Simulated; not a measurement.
**C3H11BClN: one molecule under many settings**

How do the results and run time of C3H11BClN respond when the settings are drawn wide?

Method: the settings change from run to run; program: unnamed code, Gaussian basis.

1 further run of the same task is left out (it didn't finish). Runs told in other sessions of the task aren't counted.

### Step 1. The relaxed structure

The geometry comes from an earlier relaxation with PBE0-D4 in a triple-zeta def2 set; it is a stationary point, not always the lowest conformer.

SMILES `C[NH2+][B-](C)(C)Cl`, 17 atoms, charge 0, spin multiplicity 1.

Atoms are counted from 1 here; the program's logs count them from 0.

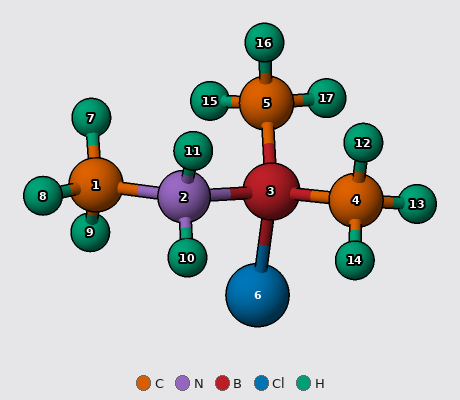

The structure; carbon orange, nitrogen purple, boron red, chlorine blue, hydrogen teal; atoms are numbered from 1 in the order of the file.

### Step 2. B97/cc-pVDZ

Set apart from the defaults: atoms shaken by 0.08 Å, a grid of angular degree 47.

in.yaml

```yaml
crystal:
  periodic: [false, false, false]
  atoms:
    - {symbol: C, position_ang: [-1.667372, -0.687167, -1.089407]}
    - {symbol: N, position_ang: [-0.150089, -0.602039, -0.832021]}
    - {symbol: B, position_ang: [0.431430, 0.542357, 0.199413]}
    - {symbol: C, position_ang: [1.891638, 0.262043, 0.267837]}
    - {symbol: C, position_ang: [-0.529211, 0.669241, 1.375994]}
    - {symbol: Cl, position_ang: [0.092696, 2.065568, -1.056530]}
    - {symbol: H, position_ang: [-2.177304, -0.811152, 0.010136]}
    - {symbol: H, position_ang: [-1.779590, -1.482963, -1.766076]}
    - {symbol: H, position_ang: [-1.958850, 0.214062, -1.633386]}
    - {symbol: H, position_ang: [0.325678, -0.424767, -1.698130]}
    - {symbol: H, position_ang: [0.107350, -1.513481, -0.447256]}
    - {symbol: H, position_ang: [2.191670, -0.635790, 0.760048]}
    - {symbol: H, position_ang: [2.514853, 1.060187, 0.866187]}
    - {symbol: H, position_ang: [2.458328, 0.169094, -0.760074]}
    - {symbol: H, position_ang: [-1.646684, 0.825475, 1.350124]}
    - {symbol: H, position_ang: [-0.358500, -0.405488, 2.085658]}
    - {symbol: H, position_ang: [-0.040836, 1.325136, 2.271153]}
basis:
  gaussian: {orbitals: cc-pVDZ, final_grid: {core_spheres: 20, valence_spheres: 16, degree: 47}}
hamiltonian: {xc: {name: B97}}
output: {forces: true}
```

Run with:

```sh
$ dft run in.yaml --threads 4 --pin off --events-out ev --progress --plain --max-ram 11315MiB
```

Output, cut to the lines that bear on the results:

```text
Functional definition: B97
  name "B97"
  cite "Becke, J. Chem. Phys. 107, 8554 (1997) doi:10.1063/1.475007"
[...]
      + integral(e_c_pw_opposite_spin*poly(b97_u_opposite, cos0, cos1, cos2))
1326 factors; integrals over basis functions are off by at most 1.3e-3 eV
[...]
mean field -17977.09013692 eV, -660.6458772224 hartree, gradient 4.4e-5 eV, S^2 0.000000; 0 other end points of the search recorded, 0 dependent functions left out
[...]
reference -17977.09016148 eV, -660.6458781249 hartree; 29, 29 occupied and 114, 114 virtual orbitals, 1326 factors
Total energy: -17977.09016148 eV, -660.6458781249 hartree
Atom 0 at    -1.667372    -0.687167    -1.089407 Å, force     0.936725     1.047571     3.212038 eV/Å
Atom 1 at    -0.150089    -0.602039    -0.832021 Å, force    -2.063806    -0.404325     0.924579 eV/Å
Atom 2 at     0.431430     0.542357     0.199413 Å, force    -2.799418     0.996104    -2.924830 eV/Å
Atom 3 at     1.891638     0.262043     0.267837 Å, force     5.305853     1.625838    -0.397737 eV/Å
Atom 4 at    -0.529211     0.669241     1.375994 Å, force     0.652032    -1.647544     6.461604 eV/Å
Atom 5 at     0.092696     2.065568    -1.056530 Å, force     0.186427     0.259357     0.172400 eV/Å
Atom 6 at    -2.177304    -0.811152     0.010136 Å, force     0.943738     0.196351    -2.998003 eV/Å
Atom 7 at    -1.779590    -1.482963    -1.766076 Å, force    -0.717902    -1.811543    -0.772199 eV/Å
Atom 8 at    -1.958850     0.214062    -1.633386 Å, force    -0.185032     0.451428     0.426428 eV/Å
Atom 9 at     0.325678    -0.424767    -1.698130 Å, force     0.465481    -0.145132    -0.811074 eV/Å
Atom 10 at     0.107350    -1.513481    -0.447256 Å, force     0.355474    -0.161098    -0.231752 eV/Å
Atom 11 at     2.191670    -0.635790     0.760048 Å, force     0.043881    -1.436954     0.858392 eV/Å
Atom 12 at     2.514853     1.060187     0.866187 Å, force    -1.098277    -1.003925    -1.059162 eV/Å
Atom 13 at     2.458328     0.169094    -0.760074 Å, force    -1.088503     0.417000     1.440911 eV/Å
Atom 14 at    -1.646684     0.825475     1.350124 Å, force     1.094857     0.119846    -0.240222 eV/Å
Atom 15 at    -0.358500    -0.405488     2.085658 Å, force    -0.751390     2.214149    -1.940704 eV/Å
Atom 16 at    -0.040836     1.325136     2.271153 Å, force    -1.280140    -0.717122    -2.120669 eV/Å
Dipole moment:    -0.266707    -1.170522    -0.177099 e Å
```

It took 4.8 s on 4 threads of Arm Neoverse V1, shared host.

Largest force 6.700 eV/Å, dipole 5.83 D.

### Step 3. HF/def2-mTZVPP

This run has relativity set to scalar, high accuracy, the search for lower states set to light.

in.yaml

```yaml
crystal:
  periodic: [false, false, false]
  atoms:
    - {symbol: C, position_ang: [-1.633242, -0.702140, -1.073953]}
    - {symbol: N, position_ang: [-0.182030, -0.681177, -0.832229]}
    - {symbol: B, position_ang: [0.407318, 0.516286, 0.126795]}
    - {symbol: C, position_ang: [1.973928, 0.219406, 0.273224]}
    - {symbol: C, position_ang: [-0.426704, 0.570362, 1.489077]}
    - {symbol: Cl, position_ang: [0.112774, 2.054073, -0.937407]}
    - {symbol: H, position_ang: [-2.144453, -0.887552, -0.132019]}
    - {symbol: H, position_ang: [-1.897892, -1.476382, -1.795039]}
    - {symbol: H, position_ang: [-1.924406, 0.276720, -1.450420]}
    - {symbol: H, position_ang: [0.310287, -0.581744, -1.717130]}
    - {symbol: H, position_ang: [0.119033, -1.564821, -0.427959]}
    - {symbol: H, position_ang: [2.171015, -0.701738, 0.837878]}
    - {symbol: H, position_ang: [2.459058, 1.030195, 0.822164]}
    - {symbol: H, position_ang: [2.494783, 0.140523, -0.688266]}
    - {symbol: H, position_ang: [-1.480277, 0.833767, 1.358047]}
    - {symbol: H, position_ang: [-0.382074, -0.377391, 2.042092]}
    - {symbol: H, position_ang: [0.003882, 1.331216, 2.145348]}
basis:
  gaussian: {orbitals: def2-mTZVPP}
hamiltonian: {xc: {name: HF}, pseudopotentials: {relativity: scalar}}
accuracy: high
scf: {lower_state_search: light}
```

Launched as before.

Output:

```text
Functional definition: HF
  name "HF"
  cite "Fock, Z. Phys. 61, 126 (1930) doi:10.1007/BF01340294"
  parent pbe
  exchange = exact_x
  correlation = 0
4117 factors; integrals over basis functions are off by at most 3.7e-8 eV
mean field evaluation 1: about -17958.3690 eV, gradient 4.0e1 eV
mean field evaluation 2: about -17958.3743 eV, gradient 4.0e1 eV
mean field evaluation 4: about -17962.5818 eV, gradient 4.0e0 eV
mean field evaluation 8: about -17962.6384 eV, gradient 2.1e-4 eV
mean field -17962.63844703 eV, -660.1147874149 hartree, gradient 1.9e-8 eV, S^2 0.000000; 0 other end points of the search recorded, 0 dependent functions left out
reference -17962.63844703 eV, -660.1147874149 hartree; 29, 29 occupied and 153, 153 virtual orbitals, 4117 factors
Total energy: -17962.63844703 eV, -660.1147874149 hartree
Relativity: scalar
```

It took 7.5 s on 4 threads of Arm Neoverse V1, shared host; peak memory 1 GiB.

### Step 4. LC-wPBE/def2-TZVPP

Set apart from the defaults: charge +1, multiplicity 2.

Changes to in.yaml since step 3:

```diff
@@ -21,5 +21,6 @@
 basis:
-  gaussian: {orbitals: def2-mTZVPP}
-hamiltonian: {xc: {name: HF}, pseudopotentials: {relativity: scalar}}
-accuracy: high
-scf: {lower_state_search: light}
+  gaussian: {orbitals: def2-TZVPP}
+total_charge: 1
+magnetization: {spin_polarized: true, initial_magnetization: 1}
+hamiltonian: {xc: {name: LC-wPBE}}
+output: {forces: true}
```

Launched as before.

Output, cut to the lines that bear on the results:

```text
Functional definition: LC-wPBE
  name "LC-wPBE"
  cite "Vydrov & Scuseria, J. Chem. Phys. 125, 234109 (2006) doi:10.1063/1.2409292"
  cite "Heyd & Scuseria, J. Chem. Phys. 120, 7274 (2004) doi:10.1063/1.1668634"
  cite "Ernzerhof & Perdew, J. Chem. Phys. 109, 3313 (1998) doi:10.1063/1.476928"
  cite "Perdew, Burke & Ernzerhof, Phys. Rev. Lett. 77, 3865 (1996) doi:10.1103/PhysRevLett.77.3865"
  parent pbe
[...]
1807 factors; their error is unknown
581 factors; integrals over basis functions are off by at most 1.7e-5 eV
[...]
mean field -17968.17093882 eV, -660.3181027381 hartree, gradient 1.8e-5 eV, S^2 0.757355; 6 other end points of the search recorded, 0 dependent functions left out
[...]
reference -17968.17093883 eV, -660.3181027384 hartree; 29, 28 occupied and 322, 323 virtual orbitals, 1807 factors
Total energy: -17968.17093883 eV, -660.3181027384 hartree
[...]
Atom 7 at    -1.897892    -1.476382    -1.795039 Å, force     0.056572     0.099711     0.071235 eV/Å
Atom 8 at    -1.924406     0.276720    -1.450420 Å, force    -0.102076    -0.114571    -0.055551 eV/Å
Atom 9 at     0.310287    -0.581744    -1.717130 Å, force    -0.034899    -0.245514    -0.061151 eV/Å
Atom 10 at     0.119033    -1.564821    -0.427959 Å, force     0.012771    -0.032087    -0.027880 eV/Å
Atom 11 at     2.171015    -0.701738     0.837878 Å, force    -0.467791     0.162064    -0.059378 eV/Å
Atom 12 at     2.459058     1.030195     0.822164 Å, force    -0.057010    -0.089851    -0.029401 eV/Å
Atom 13 at     2.494783     0.140523    -0.688266 Å, force    -0.286755     0.036064     0.047814 eV/Å
Atom 14 at    -1.480277     0.833767     1.358047 Å, force     0.184364    -0.040364    -0.207388 eV/Å
Atom 15 at    -0.382074    -0.377391     2.042092 Å, force     0.226409     0.052690    -0.402700 eV/Å
Atom 16 at     0.003882     1.331216     2.145348 Å, force    -0.033102    -0.085894    -0.057058 eV/Å
Dipole moment:    -0.078189    -0.645032    -0.214374 e Å
```

It took 36 s on 4 threads of Arm Neoverse V1, shared host; peak memory 2 GiB.

Largest force 2.364 eV/Å, ⟨S²⟩ 0.757.

### Step 5. r2SCAN50/aug-cc-pVDZ

Options: atoms shaken by 0.15 Å, a grid of angular degree 11, D4 dispersion.

in.yaml

```yaml
crystal:
  periodic: [false, false, false]
  atoms:
    - {symbol: C, position_ang: [-1.571755, -0.671401, -1.034927]}
    - {symbol: N, position_ang: [0.010096, -0.573773, -1.104838]}
    - {symbol: B, position_ang: [0.144437, 0.744161, -0.058832]}
    - {symbol: C, position_ang: [1.859571, 0.240972, 0.334869]}
    - {symbol: C, position_ang: [-0.490422, 0.585199, 1.360577]}
    - {symbol: Cl, position_ang: [0.130758, 2.076940, -1.118228]}
    - {symbol: H, position_ang: [-2.167884, -0.877678, -0.296483]}
    - {symbol: H, position_ang: [-1.678736, -1.557942, -1.791739]}
    - {symbol: H, position_ang: [-1.878219, 0.101441, -1.520625]}
    - {symbol: H, position_ang: [0.114107, -0.352549, -1.741777]}
    - {symbol: H, position_ang: [0.245902, -1.710977, -0.660748]}
    - {symbol: H, position_ang: [2.400140, -0.634467, 0.717647]}
    - {symbol: H, position_ang: [2.504956, 1.117710, 0.982295]}
    - {symbol: H, position_ang: [2.434872, -0.114206, -0.649382]}
    - {symbol: H, position_ang: [-1.450788, 0.645153, 1.156255]}
    - {symbol: H, position_ang: [-0.465349, -0.707232, 1.778502]}
    - {symbol: H, position_ang: [0.023536, 1.574694, 2.120128]}
basis:
  gaussian: {orbitals: aug-cc-pVDZ, final_grid: {core_spheres: 5, valence_spheres: 4, degree: 11}}
hamiltonian: {xc: {name: r2SCAN50}, dispersion: d4}
```

Same command.

Output, cut to the lines that bear on the results:

```text
Functional definition: r2SCAN50
  name "r2SCAN50"
  cite "Bursch, Neugebauer, Ehlert & Grimme, J. Chem. Phys. 156, 134105 (2022) doi:10.1063/5.0086040"
  cite "Furness, Kaplan, Ning, Perdew & Sun, J. Phys. Chem. Lett. 11, 8208 (2020) doi:10.1021/acs.jpclett.0c02405"
  cite "Furness, Kaplan, Ning, Perdew & Sun, J. Phys. Chem. Lett. 11, 9248 (2020) doi:10.1021/acs.jpclett.0c03077"
  parent r2scan
[...]
2407 factors; their error is unknown
[...]
mean field -17964.25886501 eV, -660.1743366770 hartree, gradient 4.2e-5 eV, S^2 0.000000; 0 other end points of the search recorded, 0 dependent functions left out
reference -17964.25889150 eV, -660.1743376506 hartree; 29, 29 occupied and 212, 212 virtual orbitals, 2407 factors
Total energy: -17964.40075607 eV, -660.1795510774 hartree
```

Run time: 4.9 s. Hardware: 4 threads of Arm Neoverse V1, shared host.

### Step 6. PBEsol/pcseg-2

Options: atoms shaken by 0.03 Å, density fitting with cc-pVTZ-jkfit, high accuracy.

in.yaml

```yaml
crystal:
  periodic: [false, false, false]
  atoms:
    - {symbol: C, position_ang: [-1.591932, -0.675979, -1.080307]}
    - {symbol: N, position_ang: [-0.155903, -0.706221, -0.840377]}
    - {symbol: B, position_ang: [0.392914, 0.494300, 0.139213]}
    - {symbol: C, position_ang: [1.974912, 0.165249, 0.243755]}
    - {symbol: C, position_ang: [-0.443823, 0.584900, 1.443528]}
    - {symbol: Cl, position_ang: [0.138411, 2.048874, -0.955521]}
    - {symbol: H, position_ang: [-2.142205, -0.878639, -0.132429]}
    - {symbol: H, position_ang: [-1.934725, -1.488480, -1.856732]}
    - {symbol: H, position_ang: [-1.936375, 0.317618, -1.410225]}
    - {symbol: H, position_ang: [0.375623, -0.582181, -1.670955]}
    - {symbol: H, position_ang: [0.144540, -1.546229, -0.472145]}
    - {symbol: H, position_ang: [2.169493, -0.732039, 0.839817]}
    - {symbol: H, position_ang: [2.424644, 1.049901, 0.874016]}
    - {symbol: H, position_ang: [2.479380, 0.136222, -0.734436]}
    - {symbol: H, position_ang: [-1.488556, 0.834531, 1.298724]}
    - {symbol: H, position_ang: [-0.377139, -0.371594, 2.040935]}
    - {symbol: H, position_ang: [0.003016, 1.336833, 2.156865]}
basis:
  gaussian: {orbitals: pcseg-2, fitting: {mean_field: cc-pVTZ-jkfit}}
hamiltonian: {xc: {name: PBEsol}}
accuracy: high
output: {forces: true}
```

Launched as before.

Output, cut to the lines that bear on the results:

```text
Functional definition: PBEsol
  name "PBEsol"
  cite "Perdew et al., Phys. Rev. Lett. 100, 136406 (2008) doi:10.1103/PhysRevLett.100.136406"
  cite "Perdew, Burke & Ernzerhof, Phys. Rev. Lett. 77, 3865 (1996) doi:10.1103/PhysRevLett.77.3865"
  parent pbesol
[...]
846 factors; integrals over basis functions are off by at most 9.4e-1 eV
[...]
mean field -17928.72590851 eV, -658.8685246109 hartree, gradient 3.4e-8 eV, S^2 0.000000; 0 other end points of the search recorded, 0 dependent functions left out
[...]
reference -17928.72591385 eV, -658.8685248071 hartree; 29, 29 occupied and 309, 309 virtual orbitals, 846 factors
Total energy: -17928.72591385 eV, -658.8685248071 hartree
Atom 0 at    -1.591932    -0.675979    -1.080307 Å, force    -1.633849    -1.636726    -0.887568 eV/Å
Atom 1 at    -0.155903    -0.706221    -0.840377 Å, force    -1.550343     2.726500     0.098732 eV/Å
[...]
Atom 7 at    -1.934725    -1.488480    -1.856732 Å, force     0.609727     1.319980     1.159980 eV/Å
Atom 8 at    -1.936375     0.317618    -1.410225 Å, force     0.425716    -0.049020    -0.130468 eV/Å
Atom 9 at     0.375623    -0.582181    -1.670955 Å, force     0.583306     0.355949    -1.450167 eV/Å
Atom 10 at     0.144540    -1.546229    -0.472145 Å, force     0.708547    -2.688568     1.370284 eV/Å
Atom 11 at     2.169493    -0.732039     0.839817 Å, force     0.179849    -0.379270     0.022700 eV/Å
Atom 12 at     2.424644     1.049901     0.874016 Å, force    -0.430594    -1.382799    -1.126483 eV/Å
Atom 13 at     2.479380     0.136222    -0.734436 Å, force     0.170604    -0.041939     0.067379 eV/Å
Atom 14 at    -1.488556     0.834531     1.298724 Å, force    -0.564877     0.176499     0.029125 eV/Å
Atom 15 at    -0.377139    -0.371594     2.040935 Å, force    -0.201512     0.386964    -0.375671 eV/Å
Atom 16 at     0.003016     1.336833     2.156865 Å, force    -0.365926    -0.303376    -0.620244 eV/Å
Dipole moment:    -0.330948    -1.065382    -0.222971 e Å
```

Run time: 9.5 s. Hardware: 4 threads of Arm Neoverse V1, shared host.

Largest force 3.138 eV/Å, dipole 5.46 D.

### Step 7. wB97/6-31++G**

Options: coordinates scaled by 1.12, finite nuclei, high accuracy.

in.yaml

```yaml
crystal:
  periodic: [false, false, false]
  atoms:
    - {symbol: C, position_ang: [-1.829232, -0.786396, -1.202828]}
    - {symbol: N, position_ang: [-0.203873, -0.762919, -0.932096]}
    - {symbol: B, position_ang: [0.456196, 0.578241, 0.142010]}
    - {symbol: C, position_ang: [2.210799, 0.245734, 0.306011]}
    - {symbol: C, position_ang: [-0.477908, 0.638805, 1.667766]}
    - {symbol: Cl, position_ang: [0.126307, 2.300562, -1.049895]}
    - {symbol: H, position_ang: [-2.401787, -0.994059, -0.147861]}
    - {symbol: H, position_ang: [-2.125639, -1.653548, -2.010444]}
    - {symbol: H, position_ang: [-2.155335, 0.309926, -1.624470]}
    - {symbol: H, position_ang: [0.347522, -0.651553, -1.923186]}
    - {symbol: H, position_ang: [0.133317, -1.752600, -0.479314]}
    - {symbol: H, position_ang: [2.431537, -0.785947, 0.938423]}
    - {symbol: H, position_ang: [2.754145, 1.153819, 0.920823]}
    - {symbol: H, position_ang: [2.794157, 0.157386, -0.770858]}
    - {symbol: H, position_ang: [-1.657910, 0.933819, 1.521012]}
    - {symbol: H, position_ang: [-0.427923, -0.422678, 2.287143]}
    - {symbol: H, position_ang: [0.004348, 1.490962, 2.402790]}
basis:
  gaussian: {orbitals: "6-31++G**", nuclear_model: gaussian}
hamiltonian: {xc: {name: wB97}}
accuracy: high
output: {forces: true}
```

Same command.

Output, cut to the lines that bear on the results:

```text
Functional definition: wB97
  name "wB97"
  cite "Chai & Head-Gordon, J. Chem. Phys. 128, 084106 (2008) doi:10.1063/1.2834918"
  cite "Becke, J. Chem. Phys. 107, 8554 (1997) doi:10.1063/1.475007"
[...]
  # The coefficients of nought are those of the uniform gas.
[...]
      + integral(e_c_pw_opposite_spin*poly(b97_u_opposite, 1, cos1, cos2, cos3, cos4))
4178 factors; integrals over basis functions are off by at most 1.1e-8 eV
1059 factors; integrals over basis functions are off by at most 8.4e-9 eV
[...]
mean field -17976.88584518 eV, -660.6383696394 hartree, gradient 2.9e-8 eV, S^2 0.000000; 0 other end points of the search recorded, 0 dependent functions left out
[...]
reference -17976.88584267 eV, -660.6383695471 hartree; 29, 29 occupied and 155, 155 virtual orbitals, 4178 factors
Total energy: -17976.88584267 eV, -660.6383695471 hartree
[...]
Atom 7 at    -2.125639    -1.653548    -2.010444 Å, force     0.973256     2.235820     2.120823 eV/Å
Atom 8 at    -2.155335     0.309926    -1.624470 Å, force     1.107293    -2.822758     1.135879 eV/Å
Atom 9 at     0.347522    -0.651553    -1.923186 Å, force    -1.910818    -0.425948     3.160502 eV/Å
Atom 10 at     0.133317    -1.752600    -0.479314 Å, force    -1.190163     3.180789    -1.553929 eV/Å
Atom 11 at     2.431537    -0.785947     0.938423 Å, force    -0.623532     2.585676    -1.598333 eV/Å
Atom 12 at     2.754145     1.153819     0.920823 Å, force    -1.459762    -2.299372    -1.582613 eV/Å
Atom 13 at     2.794157     0.157386    -0.770858 Å, force    -1.512444     0.222200     2.720078 eV/Å
Atom 14 at    -1.657910     0.933819     1.521012 Å, force     3.003273    -0.761649     0.311801 eV/Å
Atom 15 at    -0.427923    -0.422678     2.287143 Å, force    -0.100118     2.639094    -1.624446 eV/Å
Atom 16 at     0.004348     1.490962     2.402790 Å, force    -1.197620    -2.171499    -1.928345 eV/Å
Dipole moment:    -0.400634    -1.316889    -0.260561 e Å
```

Run time: 34 s. Hardware: 4 threads of Arm Neoverse V1, shared host; peak memory 1.6 GiB.

Largest force 3.735 eV/Å, dipole 6.73 D.

### Step 8. PBE0/aug-cc-pVTZ

Options: charge +1, multiplicity 2, D3(BJ) with three-body dispersion.

in.yaml

```yaml
crystal:
  periodic: [false, false, false]
  atoms:
    - {symbol: C, position_ang: [-1.633242, -0.702140, -1.073953]}
    - {symbol: N, position_ang: [-0.182030, -0.681177, -0.832229]}
    - {symbol: B, position_ang: [0.407318, 0.516286, 0.126795]}
    - {symbol: C, position_ang: [1.973928, 0.219406, 0.273224]}
    - {symbol: C, position_ang: [-0.426704, 0.570362, 1.489077]}
    - {symbol: Cl, position_ang: [0.112774, 2.054073, -0.937407]}
    - {symbol: H, position_ang: [-2.144453, -0.887552, -0.132019]}
    - {symbol: H, position_ang: [-1.897892, -1.476382, -1.795039]}
    - {symbol: H, position_ang: [-1.924406, 0.276720, -1.450420]}
    - {symbol: H, position_ang: [0.310287, -0.581744, -1.717130]}
    - {symbol: H, position_ang: [0.119033, -1.564821, -0.427959]}
    - {symbol: H, position_ang: [2.171015, -0.701738, 0.837878]}
    - {symbol: H, position_ang: [2.459058, 1.030195, 0.822164]}
    - {symbol: H, position_ang: [2.494783, 0.140523, -0.688266]}
    - {symbol: H, position_ang: [-1.480277, 0.833767, 1.358047]}
    - {symbol: H, position_ang: [-0.382074, -0.377391, 2.042092]}
    - {symbol: H, position_ang: [0.003882, 1.331216, 2.145348]}
basis:
  gaussian: {orbitals: aug-cc-pVTZ}
total_charge: 1
magnetization: {spin_polarized: true, initial_magnetization: 1}
hamiltonian: {xc: {name: PBE0}, dispersion: d3bjatm}
output: {forces: true}
```

Same command.

Output, cut to the lines that bear on the results:

```text
Functional definition: PBE0
  name "PBE0"
  cite "Adamo & Barone, J. Chem. Phys. 110, 6158 (1999) doi:10.1063/1.478522"
  cite "Perdew, Burke & Ernzerhof, Phys. Rev. Lett. 77, 3865 (1996) doi:10.1103/PhysRevLett.77.3865"
  parent pbe
[...]
2111 factors; their error is unknown
[...]
mean field -17964.34442776 eV, -660.1774810500 hartree, gradient 3.6e-5 eV, S^2 0.754405; 2 other end points of the search recorded, 0 dependent functions left out
[...]
reference -17964.34447151 eV, -660.1774826578 hartree; 29, 28 occupied and 504, 505 virtual orbitals, 2111 factors
Total energy: -17964.71259901 eV, -660.1910110941 hartree
Atom 0 at    -1.633242    -0.702140    -1.073953 Å, force    -0.363462    -0.001532    -0.000754 eV/Å
Atom 1 at    -0.182030    -0.681177    -0.832229 Å, force     0.429009     0.437695     0.206163 eV/Å
[...]
Atom 7 at    -1.897892    -1.476382    -1.795039 Å, force     0.057562     0.073700     0.056523 eV/Å
Atom 8 at    -1.924406     0.276720    -1.450420 Å, force    -0.076349    -0.069779    -0.061073 eV/Å
Atom 9 at     0.310287    -0.581744    -1.717130 Å, force    -0.030370    -0.217399    -0.079016 eV/Å
Atom 10 at     0.119033    -1.564821    -0.427959 Å, force     0.004392    -0.072593    -0.045057 eV/Å
Atom 11 at     2.171015    -0.701738     0.837878 Å, force    -0.463244     0.099951    -0.008793 eV/Å
Atom 12 at     2.459058     1.030195     0.822164 Å, force    -0.079476    -0.029047    -0.002210 eV/Å
Atom 13 at     2.494783     0.140523    -0.688266 Å, force    -0.373189     0.067344    -0.075584 eV/Å
Atom 14 at    -1.480277     0.833767     1.358047 Å, force     0.144365    -0.002930    -0.357837 eV/Å
Atom 15 at    -0.382074    -0.377391     2.042092 Å, force     0.257913    -0.021085    -0.374251 eV/Å
Atom 16 at     0.003882     1.331216     2.145348 Å, force     0.009054    -0.044000    -0.053429 eV/Å
Dipole moment:    -0.049290    -0.726242    -0.115810 e Å
```

Run time: 61 s. Hardware: 4 threads of Arm Neoverse V1, shared host; peak memory 2.3 GiB.

Largest force 2.742 eV/Å, ⟨S²⟩ 0.754.

(Part 1 of 2 ends here.)
